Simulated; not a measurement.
# MgO (Fm-3m): Si_O, q = −1

Aim: the structure, spin and electronic states of Si_O in MgO (Fm-3m) with charge −1. The model is a cell of 54 host atoms with 1 O taken out and 1 Si put in.

Method: plane-wave PAW DFT, r2SCAN; relaxation and single points of a defect supercell at fixed charge in a uniform background.

### 1. The starting structure

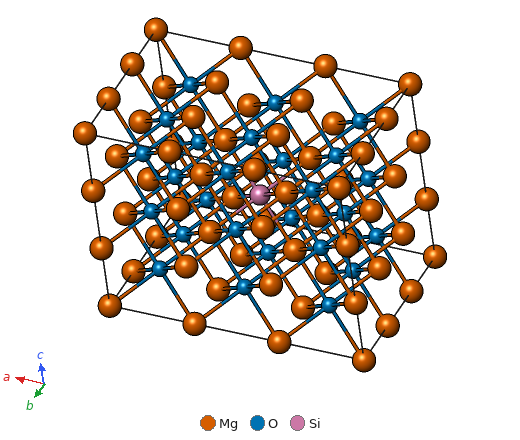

The cell as given, from a free direction (magnesium orange, oxygen blue, silicon pink). Bonds to atoms that aren't drawn are left out. Some periodic images of atoms are drawn too.

The cell holds 54 atoms: 27 Mg, 26 O and 1 Si. Cell: a = 8.925 Å, b = 8.925 Å, c = 8.925 Å, α = 60.0°, β = 60.0°, γ = 60.0°. It derives from MgO (space group Fm-3m). Nearest the centre at fractional (0.500, 0.500, 0.500): Si28 at 0.00 Å, Mg51 at 2.10 Å, Mg47 at 2.10 Å, Mg35 at 2.10 Å, Mg45 at 2.10 Å, Mg29 at 2.10 Å, Mg33 at 2.10 Å, O30 at 2.98 Å. The cell carries charge −1.

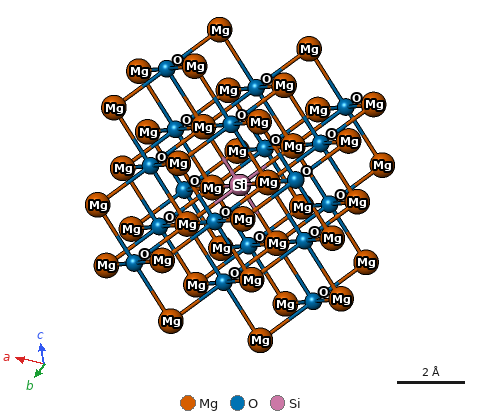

The atoms within 5 Å of the centre.

Screening for the image-charge correction: ε∞ = 3.24, ε0 = 10.37, from a response run on this crystal (DFPT, PBEsol) at that run's own cell.

The cell's shortest repeat is 8.9 Å.

Spin is on, and the cell's moment is fixed at 1 μB.

### 2. Relaxing the atoms, r2SCAN

Each atom starts 0.05 Å or so off its site in a random direction: a symmetric start keeps its symmetry, and would miss off-centre moves and Jahn–Teller distortions. Forces are taken at one point at (¼, ¼, ¼). The cell holds 1 electron more than the neutral one, with a uniform background that keeps it neutral on the whole. The electron count is odd, so at least one spin is unpaired; this run locks the moment at 1 μB.

Contents of qm1_M1.relax/input.yaml:

```yaml
crystal:
  lattice:
    - [0.0, 6.31124291, 6.31124291]
    - [6.31124291, 0.0, 6.31124291]
    - [6.31124291, 6.31124291, 0.0]
  atoms:
    - { symbol: Mg, position: [0.0, 0.0, 0.0] }
    - { symbol: O, position: [0.16666667, 0.16666667, 0.16666667] }
    - { symbol: Mg, position: [0.0, 0.0, 0.33333333] }
    - { symbol: O, position: [0.16666667, 0.16666667, 0.5] }
    - { symbol: Mg, position: [0.0, 0.0, 0.66666667] }
    - { symbol: O, position: [0.16666667, 0.16666667, 0.83333333] }
    - { symbol: Mg, position: [0.0, 0.33333333, 0.0] }
    - { symbol: O, position: [0.16666667, 0.5, 0.16666667] }
    - { symbol: Mg, position: [0.0, 0.33333333, 0.33333333] }
    - { symbol: O, position: [0.16666667, 0.5, 0.5] }
    - { symbol: Mg, position: [0.0, 0.33333333, 0.66666667] }
    - { symbol: O, position: [0.16666667, 0.5, 0.83333333] }
    - { symbol: Mg, position: [0.0, 0.66666667, 0.0] }
    - { symbol: O, position: [0.16666667, 0.83333333, 0.16666667] }
    - { symbol: Mg, position: [0.0, 0.66666667, 0.33333333] }
    - { symbol: O, position: [0.16666667, 0.83333333, 0.5] }
    - { symbol: Mg, position: [0.0, 0.66666667, 0.66666667] }
    - { symbol: O, position: [0.16666667, 0.83333333, 0.83333333] }
    - { symbol: Mg, position: [0.33333333, 0.0, 0.0] }
    - { symbol: O, position: [0.5, 0.16666667, 0.16666667] }
    - { symbol: Mg, position: [0.33333333, 0.0, 0.33333333] }
    - { symbol: O, position: [0.5, 0.16666667, 0.5] }
    - { symbol: Mg, position: [0.33333333, 0.0, 0.66666667] }
    - { symbol: O, position: [0.5, 0.16666667, 0.83333333] }
    - { symbol: Mg, position: [0.33333333, 0.33333333, 0.0] }
    - { symbol: O, position: [0.5, 0.5, 0.16666667] }
    - { symbol: Mg, position: [0.33333333, 0.33333333, 0.33333333] }
    - { symbol: Si, position: [0.5, 0.5, 0.5] }
    - { symbol: Mg, position: [0.33333333, 0.33333333, 0.66666667] }
    - { symbol: O, position: [0.5, 0.5, 0.83333333] }
    - { symbol: Mg, position: [0.33333333, 0.66666667, 0.0] }
    - { symbol: O, position: [0.5, 0.83333333, 0.16666667] }
    - { symbol: Mg, position: [0.33333333, 0.66666667, 0.33333333] }
    - { symbol: O, position: [0.5, 0.83333333, 0.5] }
    - { symbol: Mg, position: [0.33333333, 0.66666667, 0.66666667] }
    - { symbol: O, position: [0.5, 0.83333333, 0.83333333] }
    - { symbol: Mg, position: [0.66666667, 0.0, 0.0] }
    - { symbol: O, position: [0.83333333, 0.16666667, 0.16666667] }
    - { symbol: Mg, position: [0.66666667, 0.0, 0.33333333] }
    - { symbol: O, position: [0.83333333, 0.16666667, 0.5] }
    - { symbol: Mg, position: [0.66666667, 0.0, 0.66666667] }
    - { symbol: O, position: [0.83333333, 0.16666667, 0.83333333] }
    - { symbol: Mg, position: [0.66666667, 0.33333333, 0.0] }
    - { symbol: O, position: [0.83333333, 0.5, 0.16666667] }
    - { symbol: Mg, position: [0.66666667, 0.33333333, 0.33333333] }
    - { symbol: O, position: [0.83333333, 0.5, 0.5] }
    - { symbol: Mg, position: [0.66666667, 0.33333333, 0.66666667] }
    - { symbol: O, position: [0.83333333, 0.5, 0.83333333] }
    - { symbol: Mg, position: [0.66666667, 0.66666667, 0.0] }
    - { symbol: O, position: [0.83333333, 0.83333333, 0.16666667] }
    - { symbol: Mg, position: [0.66666667, 0.66666667, 0.33333333] }
    - { symbol: O, position: [0.83333333, 0.83333333, 0.5] }
    - { symbol: Mg, position: [0.66666667, 0.66666667, 0.66666667] }
    - { symbol: O, position: [0.83333333, 0.83333333, 0.83333333] }
  host:
    repeats: [3, 3, 3]
    atoms:
      - { symbol: Mg, position: [0.0, 0.0, 0.0] }
      - { symbol: O, position: [0.5, 0.5, 0.5] }
total_charge: -1
basis:
  ecutwfc: 500
  xc_grid: 2
hamiltonian:
  xc: r2scan
  pseudopotentials: { kind: paw, paw: { folder: soft_1 } }
kpoints:
  mp_grid: { grid: [1, 1, 1], shift: [0.25, 0.25, 0.25] }
magnetization:
  spin_polarized: true
  initial_magnetization: 1
  spin_locking: { lock_magnetization: hard }
scf:
  occupations: { method: fixed }
  max_iter: 100
output:
  forces: true
  charged_corrections:
    epsilon: 3.24
    static_epsilon: 10.37
    defect_position: [0.5, 0.5, 0.5]
relax:
  f_tol: 0.02
  max_steps: 80
  random_displacement: { amplitude: 0.05, seed: 730 }
checkpoint:
  write: "../qm1_M1.relax.run"
  compress: false
  write_wavefunctions: true
  write_every: 100000
```

Launch:

```console
$ dft run input.yaml --threads 4 --pin off --max-ram 15073MiB --backend cpu --events-out ev --progress --plain --runs-dir out
```

Numbers of over 12 decimals in the logs are rounded to 6 here.

The program printed:

```text
[... repeated set-up lines and file paths are left out, and long positions are rounded to six places ...]
Warning: This run holds its total moment fixed (magnetization.spin_locking.lock_magnetization: hard) and mixes its density by anderson or broyden (scf.mixing.algorithm, typed or taken by auto). [...]
Engine: dft, aarch64-unknown-linux-gnu
Pseudopotentials: kind: paw
Pseudopotential: Mg, paw, valence charge 10, recommended cutoff 500 eV (meta_gga), soft_1/Mg.paw
Pseudopotential: O, paw, valence charge 6, recommended cutoff 500 eV (meta_gga), soft_1/O.paw
Pseudopotential: Si, paw, valence charge 4, recommended cutoff 500 eV (meta_gga), soft_1/Si.paw
Functional definition: r2SCAN
  parameter k0 = 0.174
  parameter k1 = 0.065
  parameter a1 = 4.9479
  exchange = r2scan_x(k0 = k0, k1 = k1, a1 = a1)
  correlation = r2scan_c
Crystal: 54 atoms, lattice volume = 502.776 Å³
Basis set: ecut = 500 eV, 12675 PW (Γ), exchange–correlation on 144×144×144 points (8 copies of the dense FFT grid, shifted against one another)
Bands: 270, of which v1, the nominal top of the filled ones, is band 216 counted from 1 (215 counted from 0)
Symmetry: 1 space group operations
k-points: 1
Non-local potential: Mg, projectors of the file, l = 0: 3, l = 1: 2, l = 2: 1
Non-local potential: O, projectors of the file, l = 0: 2, l = 1: 2, l = 2: 1
Non-local potential: Si, projectors of the file, l = 0: 2, l = 1: 2, l = 2: 1
PAW form: soft (Blöchl's): semilocal exchange-correlation on the pseudo side does not see the compensation charge
PAW frozen core: Mg, regenerated for the run's functional (the file was generated under x = pbe(κ = 0.804, μ = 0.219515), c = pbe(β = 0.066725))
PAW frozen core: O, regenerated for the run's functional (the file was generated under x = pbe(κ = 0.804, μ = 0.219515), c = pbe(β = 0.066725))
PAW frozen core: Si, regenerated for the run's functional (the file was generated under x = pbe(κ = 0.804, μ = 0.219515), c = pbe(β = 0.066725))
PAW one-centre angular grid: Mg, 302 points (default); XC on 224 Gauss nodes
PAW one-centre angular grid: O, 302 points (default); XC on 160 Gauss nodes
PAW one-centre angular grid: Si, 302 points (default); XC on 160 Gauss nodes
Initial density: superposition of atomic densities (chi_scale 0.1, normalization cell, long waves kept (reshape's long-wave potential 0.41 eV rms))
Starting moments: Σ|m| = 1 μB on 54 of 54 sites
Initial wavefunctions: pseudopotential atomic-orbital guess
Functional: x = r2scan, c = r2scan; τ floored in thin density (d = 2e-4 eV/Å³)
SCF iter   1: F=—  HF=-67493.566366 eV  |F-HF|=—  |Δ(HF+E_count)|=         —  Δρ=4.19e-2 (↑3.85e-2 ↓4.19e-2)  dr2=4.60e1  dr2_τ=3.86e-1  dr2_m=6.26e-2  M=1.000 μB ∫|m|=1.033 μB  β_m=1.20  ethr=3.10e-3  ⟨swp⟩=6.0  Hψ=1571  notcnv=0  defer=100
preconditioner: auto → Resta (q_TF=auto, 2.659 Å⁻¹)  ε∞=3.1  [insulator: Δε(μ)=0.016 eV  Ē_g=16.587 eV  n_scr=168 (ndim 8)  ℏωp=24.3 eV  f_vac=0.000  ε∞_Penn≈3.1]
spin=Collinear: Resta preconditioning applied to the charge; magnetization (m = ρ↑ − ρ↓) channel mixes plain (no charge-response kernel on spin).
SCF iter   2: F=—  HF=-67494.440455 eV  |F-HF|=—  |Δ(HF+E_count)|=   8.74e-1  Δρ=2.80e-2 (↑2.80e-2 ↓2.70e-2)  dr2=1.67e1  dr2_τ=8.95e-2  dr2_m=1.43e-1  M=1.000 μB ∫|m|=1.234 μB  β_m=1.20  ethr=3.10e-3  ⟨swp⟩=3.0  Hψ=752  notcnv=0  defer=103  κ⁻¹=1.0e0(r=1)
SCF iter   3: F=—  HF=-67495.507324 eV  |F-HF|=—  |Δ(HF+E_count)|=    1.07e0  Δρ=1.52e-2 (↑1.32e-2 ↓1.52e-2)  dr2=3.56e0  dr2_τ=4.63e-2  dr2_m=1.39e-1  M=1.000 μB ∫|m|=1.427 μB  β_m=1.20  ethr=3.10e-3  ⟨swp⟩=3.0  Hψ=758  notcnv=0  defer=105  κ⁻¹=1.7e-1(r=2)
SCF iter   4: F=—  HF=-67496.574235 eV  |F-HF|=—  |Δ(HF+E_count)|=    1.07e0  Δρ=6.37e-3 (↑6.37e-3 ↓5.98e-3)  dr2=6.10e-1  dr2_τ=1.01e-2  dr2_m=7.01e-3  M=1.000 μB ∫|m|=1.333 μB  β_m=1.20  ethr=8.26e-4  ⟨swp⟩=2.5  Hψ=769  notcnv=0  defer=105  κ⁻¹=3.7e-2(r=3)
SCF iter   5: F=—  HF=-67496.892598 eV  |F-HF|=—  |Δ(HF+E_count)|=   3.18e-1  Δρ=3.33e-3 (↑3.32e-3 ↓3.33e-3)  dr2=1.37e-1  dr2_τ=2.13e-3  dr2_m=7.17e-4  M=1.000 μB ∫|m|=1.239 μB  β_m=1.20  ethr=1.41e-4  ⟨swp⟩=2.5  Hψ=744  notcnv=0  defer=105  κ⁻¹=4.8e-3(r=4)
SCF iter   6: F=—  HF=-67496.926878 eV  |F-HF|=—  |Δ(HF+E_count)|=   3.43e-2  Δρ=1.81e-3 (↑1.64e-3 ↓1.81e-3)  dr2=3.66e-2  dr2_τ=5.39e-4  dr2_m=9.80e-4  M=1.000 μB ∫|m|=1.219 μB  β_m=1.20  ethr=3.18e-5  ⟨swp⟩=2.5  Hψ=680  notcnv=0  defer=105  κ⁻¹=8.4e-4(r=5)
SCF iter   7: F=—  HF=-67496.941179 eV  |F-HF|=—  |Δ(HF+E_count)|=   1.43e-2  Δρ=5.14e-4 (↑4.85e-4 ↓5.14e-4)  dr2=3.73e-3  dr2_τ=4.40e-5  dr2_m=4.87e-5  M=1.000 μB ∫|m|=1.226 μB  β_m=1.20  ethr=8.49e-6  ⟨swp⟩=3.0  Hψ=842  notcnv=0  defer=105  κ⁻¹=1.8e-4(r=6)
SCF iter   8: F=—  HF=-67496.942496 eV  |F-HF|=—  |Δ(HF+E_count)|=   1.32e-3  Δρ=2.98e-4 (↑2.75e-4 ↓2.98e-4)  dr2=1.18e-3  dr2_τ=1.23e-5  dr2_m=1.37e-5  M=1.000 μB ∫|m|=1.228 μB  β_m=1.20  ethr=8.65e-7  ⟨swp⟩=2.0  Hψ=726  notcnv=0  defer=105  κ⁻¹=2.6e-5(r=7)
SCF iter   9: F=—  HF=-67496.942777 eV  |F-HF|=—  |Δ(HF+E_count)|=   2.80e-4  Δρ=1.53e-4 (↑1.49e-4 ↓1.53e-4)  dr2=4.04e-4  dr2_τ=3.18e-6  dr2_m=1.95e-6  M=1.000 μB ∫|m|=1.225 μB  β_m=1.20  ethr=2.75e-7  ⟨swp⟩=2.0  Hψ=880  notcnv=0  defer=105  κ⁻¹=5.2e-6(r=8)
SCF iter  10: F=—  HF=-67496.942846 eV  |F-HF|=—  |Δ(HF+E_count)|=   6.97e-5  Δρ=5.45e-5 (↑4.93e-5 ↓5.45e-5)  dr2=3.26e-5  dr2_τ=3.45e-7  dr2_m=1.64e-6  M=1.000 μB ∫|m|=1.225 μB  β_m=1.20  ethr=9.38e-8  ⟨swp⟩=2.5  Hψ=1092  notcnv=0  defer=105  κ⁻¹=3.2e-6(r=8)
SCF iter  11: F=—  HF=-67496.942842 eV  |F-HF|=—  |Δ(HF+E_count)|=   4.25e-6  Δρ=3.50e-5 (↑3.04e-5 ↓3.50e-5)  dr2=9.17e-6  dr2_τ=1.18e-7  dr2_m=8.01e-7  M=1.000 μB ∫|m|=1.225 μB  β_m=1.20  ethr=2.32e-9  ⟨swp⟩=4.0  Hψ=1572  notcnv=0  κ⁻¹=4.6e-6(r=8)
SCF iter  12: F=—  HF=-67496.942847 eV  |F-HF|=—  |Δ(HF+E_count)|=   4.51e-6  Δρ=2.81e-5 (↑1.32e-5 ↓2.81e-5)  dr2=6.42e-6  dr2_τ=4.33e-8  dr2_m=5.57e-7  M=1.000 μB ∫|m|=1.225 μB  β_m=1.20  ethr=2.13e-9  ⟨swp⟩=4.0  Hψ=1573  notcnv=0  κ⁻¹=3.2e-6(r=8)
SCF iter  13: F=—  HF=-67496.942850 eV  |F-HF|=—  |Δ(HF+E_count)|=   3.11e-6  Δρ=2.65e-5 (↑1.32e-5 ↓2.65e-5)  dr2=6.10e-6  dr2_τ=4.24e-8  dr2_m=4.43e-7  M=1.000 μB ∫|m|=1.225 μB  β_m=1.20  ethr=1.49e-9  ⟨swp⟩=4.0  Hψ=1370  notcnv=0  κ⁻¹=2.0e-6(r=8)
SCF iter  14: F=—  HF=-67496.942853 eV  |F-HF|=—  |Δ(HF+E_count)|=   3.14e-6  Δρ=2.44e-5 (↑1.29e-5 ↓2.44e-5)  dr2=5.38e-6  dr2_τ=3.81e-8  dr2_m=3.40e-7  M=1.000 μB ∫|m|=1.225 μB  β_m=1.20  ethr=1.42e-9  ⟨swp⟩=4.0  Hψ=1377  notcnv=0  κ⁻¹=1.3e-6(r=8)
[...]
SCF iter   3: F=—  HF=-67500.243514 eV  |F-HF|=—  |Δ(HF+E_count)|=   2.08e-5  Δρ=6.93e-5 (↑4.70e-5 ↓6.93e-5)  dr2=7.03e-5  dr2_τ=3.14e-7  dr2_m=9.85e-7  M=1.000 μB ∫|m|=1.235 μB  β_m=1.20  ethr=1.96e-8  ⟨swp⟩=2.5  Hψ=612  notcnv=0  defer=102  κ⁻¹=3.6e-2(r=2)
SCF iter   4: F=—  HF=-67500.243524 eV  |F-HF|=—  |Δ(HF+E_count)|=   1.02e-5  Δρ=4.19e-5 (↑3.47e-5 ↓4.19e-5)  dr2=4.06e-5  dr2_τ=3.01e-8  dr2_m=7.81e-8  M=1.000 μB ∫|m|=1.235 μB  β_m=1.20  ethr=1.63e-8  ⟨swp⟩=3.0  Hψ=921  notcnv=0  defer=102  κ⁻¹=7.7e-3(r=3)
SCF iter   5: F=—  HF=-67500.243514 eV  |F-HF|=—  |Δ(HF+E_count)|=   9.37e-6  Δρ=8.11e-6 (↑6.39e-6 ↓8.11e-6)  dr2=4.84e-7  dr2_τ=7.69e-9  dr2_m=1.11e-7  M=1.000 μB ∫|m|=1.235 μB  β_m=1.20  ethr=9.43e-9  ⟨swp⟩=3.0  Hψ=776  notcnv=0  defer=102  κ⁻¹=5.8e-4(r=4)
SCF iter   6: F=—  HF=-67500.243515 eV  |F-HF|=—  |Δ(HF+E_count)|=   7.16e-7  Δρ=6.81e-6 (↑3.41e-6 ↓6.81e-6)  dr2=3.50e-7  dr2_τ=2.47e-9  dr2_m=4.07e-8  M=1.000 μB ∫|m|=1.235 μB  β_m=1.20  ethr=1.12e-10  ⟨swp⟩=3.5  Hψ=987  notcnv=0  defer=102  κ⁻¹=4.7e-4(r=5)
SCF iter   7: F=—  HF=-67500.243516 eV  |F-HF|=—  |Δ(HF+E_count)|=   4.97e-7  Δρ=4.03e-6 (↑2.16e-6 ↓4.03e-6)  dr2=1.31e-7  dr2_τ=9.37e-10  dr2_m=1.19e-8  M=1.000 μB ∫|m|=1.235 μB  β_m=1.20  ethr=8.13e-11  ⟨swp⟩=3.0  Hψ=919  notcnv=0  defer=102  κ⁻¹=1.1e-4(r=6)
SCF iter   8: F=—  HF=-67500.243516 eV  |F-HF|=—  |Δ(HF+E_count)|=   1.92e-7  Δρ=1.68e-6 (↑1.02e-6 ↓1.68e-6)  dr2=2.75e-8  dr2_τ=1.95e-10  dr2_m=1.45e-9  M=1.000 μB ∫|m|=1.235 μB  β_m=1.20  ethr=2.32e-11  ⟨swp⟩=4.5  Hψ=1531  notcnv=0  κ⁻¹=4.7e-5(r=7)
SCF iter   9: F=-67500.243516 eV  HF=-67500.243516 eV  |F-HF|=1.60e-10  |Δ(HF+E_count)|=   2.52e-8  Δρ=7.87e-7 (↑6.60e-7 ↓7.87e-7)  dr2=8.23e-9  dr2_τ=4.81e-11  dr2_m=2.10e-10  M=1.000 μB ∫|m|=1.235 μB  ethr=6.38e-12  ⟨swp⟩=4.0  Hψ=1283  notcnv=0
SCF 12 converged in 9 iterations: F = -67500.243516 eV  dr2 = 8.23e-9
relax step  12: F+E_penalty+E_count = -67500.24351587 eV  Δ(F+E_penalty+E_count) = -4.680e-5 eV  max|allowed force component| = 6.937e-3 eV/Å  Δτ_max = 0.0023 Å  (9 SCF iters, accepted)
NSCF: frozen V_eff on 1 k-points
the band table was solved once a step of the walk had ended and its energy, with any forces and stress, was formed, with the checks that follow a solve (2249 applications of the Hamiltonian). They found nothing against the state; [...]
iter 1 solved again at ethr=1.91e-12 eV; its pass at ethr=3.10e-3 eV (dr2=8.21e-9 eV) is discarded
SCF iter   1: F=—  HF=-67500.243516 eV  |F-HF|=—  |Δ(HF+E_count)|=         —  Δρ=7.87e-7 (↑6.60e-7 ↓7.87e-7)  dr2=8.23e-9  dr2_τ=4.80e-11  dr2_m=2.10e-10  M=1.000 μB ∫|m|=1.235 μB  β_m=1.20  ethr=1.91e-12  ⟨swp⟩=2.5  Hψ=1836  notcnv=0
SCF iter   2: F=-67500.243516 eV  HF=-67500.243516 eV  |F-HF|=2.76e-10  |Δ(HF+E_count)|=   1.99e-9  Δρ=6.92e-7 (↑5.01e-7 ↓6.92e-7)  dr2=6.11e-9  dr2_τ=2.67e-11  dr2_m=1.34e-10  M=1.000 μB ∫|m|=1.235 μB  ethr=1.91e-12  ⟨swp⟩=3.0  Hψ=1020  notcnv=0
SCF 13 converged in 2 iterations: F = -67500.243516 eV  dr2 = 6.11e-9
NSCF: frozen V_eff on 1 k-points
the band table was solved once a step of the walk had ended and its energy, with any forces and stress, was formed, with the checks that follow a solve (1579 applications of the Hamiltonian). They found nothing against the state; [...]
SCF converged after 2 iterations
Stability not checked: this state was not tested for a lower state beside it, because the mixer in use, unlike msr1, does not test its closes by its own steps (another_mixer; see scf.mixing.algorithm and scf.lower_state_search)
Magnetization: 1.0000 μB (216.0000 up, 215.0000 down)
Absolute magnetization: 1.2317 μB (∫|ρ↑−ρ↓|, with the PAW one-centre terms)
Spin contamination: 0.0113 ħ² per cell (⟨S²⟩ above its minimum at these occupations)
Per-site moments (μB) at R_I (Å): [(-9.399800893806516e-6, 0.851516), (-0.000544438, 0.863679), (0.000138363, 0.841733), [... 51 left out ...]
Free energy (F): -67500.243516 eV
Harris-Foulkes:  -67500.243516 eV  (|F-HF|=2.76e-10)
Internal energy: -67500.243516 eV  (E = F + TS)
E sigma→0 (E₀):  -67500.243516 eV
Fermi energy:    11.705680 (↑ 11.535712, ↓ 11.705680) eV
--- Per-component energies (eV) ---
  E_band       = -8338.581637
  E_kinetic    = 6514.962951
  E_local      = -45979.013048  (includes V_loc(G=0)·N_el)
  E_nonlocal   = 6641.385483
  E_hartree    = 15393.256361
  E_xc         = -2664.554071
  E_vxc        = -3811.370775  (∫ρ·V_xc dr)
  E_paw        = -13020.043197  (= ΣΔE_a)
  E_vpaw       = -2731.756791  (= ΣTr[D̂ρ^β])
  E_aug_tail   = 0.007118  (compensation charges beyond the density's cutoff)
  E_vtau       = 240.690702  (kinetic-family band-sum trace: ∫τ·v_τ [+ j·A + Jᵃ·Aᵃ] dr)
  E_ewald      = -34384.630592
  E_core_change = -1.614520  (= ΣΔE_core)
  E_smearing   = -0.000000  (= −TS)
  E_closure    = 0.000000  (closes the sum)
  E_deformation_potential = -18.641816  (in the stress; not in F)
  Σ components = -67500.243516   (vs F -67500.243516, Δ=0.00e0)
--- Forces (eV/Å), atoms counted from 1 ---
  atom   1  Mg     0.00062300     0.00011474    -0.00053012
  atom   2  O      0.00321201     0.00031033    -0.00086999
  [... 9 atoms left out ...]
  atom  12  O     -0.00137434     0.00006280     0.00102791
  [... 15 atoms left out ...]
  atom  28  Si     0.00002230     0.00034685    -0.00045809
  atom  29  Mg    -0.00455286     0.00331598    -0.00092360
  atom  30  O      0.00112914     0.00006093    -0.00189036
  [... 1 atom left out ...]
  atom  32  O     -0.00181350    -0.00290802     0.00424367
  atom  33  Mg     0.00267458    -0.00087794    -0.00107709
  [... 1 atom left out ...]
  atom  35  Mg     0.00112580    -0.00125305     0.00650846
  [... 9 atoms left out ...]
  atom  45  Mg    -0.00032276     0.00117769    -0.00732738
  [... 1 atom left out ...]
  atom  47  Mg    -0.00105239     0.00069015    -0.00045841
  [... 3 atoms left out ...]
  atom  51  Mg     0.00603219    -0.00270558    -0.00023436
  [... 3 atoms left out ...]
  max |Σ_I F_I| component: 3.14e-2 eV/Å
--- Charged-cell corrections in eV (Makov–Payne, q = -1.000 e, ε = 10.370) ---
  F (periodic)     = -67500.243516  (uncorrected; the corrections below are reported, never added to it)
  E_corr1          = +0.252188  (monopole, q²α_M/2εL)
  F Makov-Payne    = -67499.991328  (F + E_corr1; no measured alignment; for a localised charge, not one spread in a band: unchecked)
  no potential alignment in this run, which stands beside a crystal: run the host's input off dft write-host-input, and read the two finished runs by dft place-levels (neither reads a slab, a wire or a sheet, whose cell leaves a vacuum)
--- Band table (eV) ---
  k-point 0 ↑: bands = ["-67.1962", "-67.1691", "-67.1689", "-67.1673", [... 262 left out ...] "21.4432", "21.5005", "21.5167", "21.5688"]
  k-point 0 ↓: bands = ["-67.1962", "-67.1692", "-67.1690", "-67.1674", [... 262 left out ...] "21.4567", "21.5345", "21.5420", "21.5828"]
--- Relaxed structure (12 steps of the walk, 12 accepted, 0 SCFs on fresh bases) ---
  F+E_penalty+E_count = -67500.24351587 eV   max|allowed force component| = 6.937e-3 eV/Å
  atoms:
    - { symbol: Mg, position: [-0.000977, 0.000154, 0.001150] }
    - { symbol: O, position: [0.165862, 0.165106, 0.167977] }
    [... 9 atoms left out ...]
    - { symbol: O, position: [0.152522, 0.500152, 0.847654] }
    [... 15 atoms left out ...]
    - { symbol: Si, position: [0.499048, 0.500158, 0.501115] }
    - { symbol: Mg, position: [0.312916, 0.325539, 0.680746] }
    - { symbol: O, position: [0.499338, 0.499872, 0.847415] }
    [... 1 atom left out ...]
    - { symbol: O, position: [0.498682, 0.841365, 0.159830] }
    - { symbol: Mg, position: [0.318540, 0.674109, 0.320526] }
    [... 1 atom left out ...]
    - { symbol: Mg, position: [0.319340, 0.674748, 0.687263] }
    [... 9 atoms left out ...]
    - { symbol: Mg, position: [0.678741, 0.325560, 0.314980] }
    [... 1 atom left out ...]
    - { symbol: Mg, position: [0.679553, 0.326188, 0.681714] }
    [... 3 atoms left out ...]
    - { symbol: Mg, position: [0.685189, 0.674757, 0.321485] }
    [... 3 atoms left out ...]
```

It took 6.3 min on 4 threads of Arm Neoverse V1, shared host; peak memory 2.4 GiB; 25 min of CPU time.

(Continued in part 2 of 2.)

[Logs are printed without paths, hosts, clocks, repeated set-up lines and the standing remarks that a program may print on its own settings, such as how far it seeks lower states.]

[Hosts, paths, dates, database ids (printed as entryN), source tags and the programs' standing remarks are cut or masked in the printed files.]

[A defect's name tells the site on which it was built; relaxed atoms can leave that site.]

[For some hosts the program warned that the k-mesh of the response run may be too coarse for force constants and the static dielectric constant; such warnings are not shown here.]
